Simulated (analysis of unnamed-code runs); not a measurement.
# Charge states of H_i in LiBr

An H interstitial, placed behind a Br atom, on its antibonding side (H_i) in LiBr (Fm3̄m), in a supercell of 54 atoms, by PBEsol in SIESTA. Formation energies are given with chemical potentials of the pure elements. Each straight piece belongs to one charge state, whose charge is the slope; dots mark the transition levels.

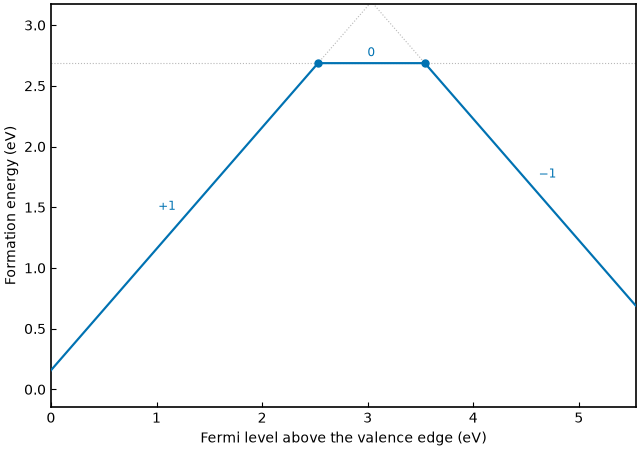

## Read from the plot

1. Which charge state is the lowest with the Fermi level 3.3 eV above the valence edge, and what does the defect cost there?
2. Where is the level ε(+1/0)?

## Answers

1. 0, at 2.69 eV.
2. 2.53 eV above the valence edge, which is 3.01 eV below the conduction edge.

Charge states from +1 to −1 were run. Only this site was run; in some charge states another one may be lower. The corrections for finite cell size reach 0.25 eV. PBEsol gives a gap of 5.54 eV, probably less than the measured one, and it can misplace deep levels by an eV or more. H is taken from the pure element. If one of its compounds is more stable under these conditions, the defect costs more, by the same amount in every charge state. Whether LiBr takes this structure at room conditions isn't tested here.

Unless a measurement is named, the values are calculated.

Measured cost of this study's runs, whether or not they are used above, on shared hosts:

| program | run | level | formula | atoms | charge | k-mesh | cutoff | basis | hardware | runs | wall time |
| --- | --- | --- | --- | --- | --- | --- | --- | --- | --- | --- | --- |
| unnamed code | relaxation of atoms | PBEsol | LiBr | 54 | 0 | 1×1×1 | 420 eV | – | 4 threads of Arm Neoverse V1 | 1 | 6.2 s |
| unnamed code | SCF | PBEsol | LiBr | 2 | 0 | 12×12×12 | 420 eV | – | 1 thread of Arm Neoverse V1 | 1 | 3.8 s |
| unnamed code | SCF | PBEsol | LiBr | 54 | 0 | 1×1×1 | 420 eV | – | 1 thread of Arm Neoverse V1 | 1 | 22 s |
| unnamed code | relaxation of atoms | PBEsol | Li27HBr27 | 55 | +1 | 1×1×1 | 420 eV | – | 1 thread of Arm Neoverse V1 | 1 | 5.6 min |
| unnamed code | relaxation of atoms | PBEsol | Li27HBr27 | 55 | -1 | 1×1×1 | 420 eV | – | 1 thread of Arm Neoverse V1 | 1 | 7.4 min |
| unnamed code | relaxation of atoms | PBEsol, spin-polarised | Li27HBr27 | 55 | 0 | 1×1×1 | 420 eV | – | 1 thread of Arm Neoverse V1 | 1 | 13 min |
